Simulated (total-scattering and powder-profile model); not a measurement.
# Distances between atoms in CsCdBr₃: the function G(r)

CsCdBr₃, hexagonal, space group P6₃/mmc (No. 194); a = 7.861 Å and c = 6.726 Å. The reduced pair distribution function G(r) below was computed from this structure for X-rays, with data up to Q = 18 Å⁻¹.

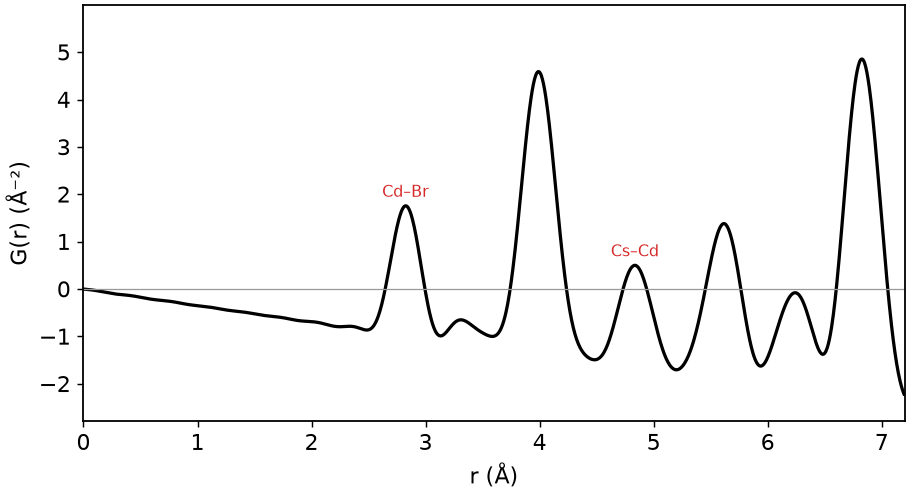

Cd–Br pairs make the first peak, at 2.83 Å. In the structure Cd has six Br neighbours at 2.82 Å. Next come Cd–Cd pairs at 3.36 Å. With X-rays a pair counts by the product of its electrons: Cs–Cs weighs 2.5 times as much as Br–Br. Below the first distance there are no pairs, so G(r) falls along −4πρ₀r, here with ρ₀ = 0.028 atoms/Å³; the ripples on that line and between the peaks come from the cut at Q = 18 Å⁻¹.

| pair | distance (Å) | neighbours per first atom |
| --- | --- | --- |
| Cd–Br | 2.82 | 6 |
| Cd–Cd | 3.36 | 2 |
| Br–Br | 3.93 to 4.06 | 8 |
| Cs–Br | 3.93 to 4.06 | 12 |
| Cs–Cd | 4.84 | 6 |
| Cd–Br | 5.53 | 6 |
| Br–Br | 5.65 | 6 |
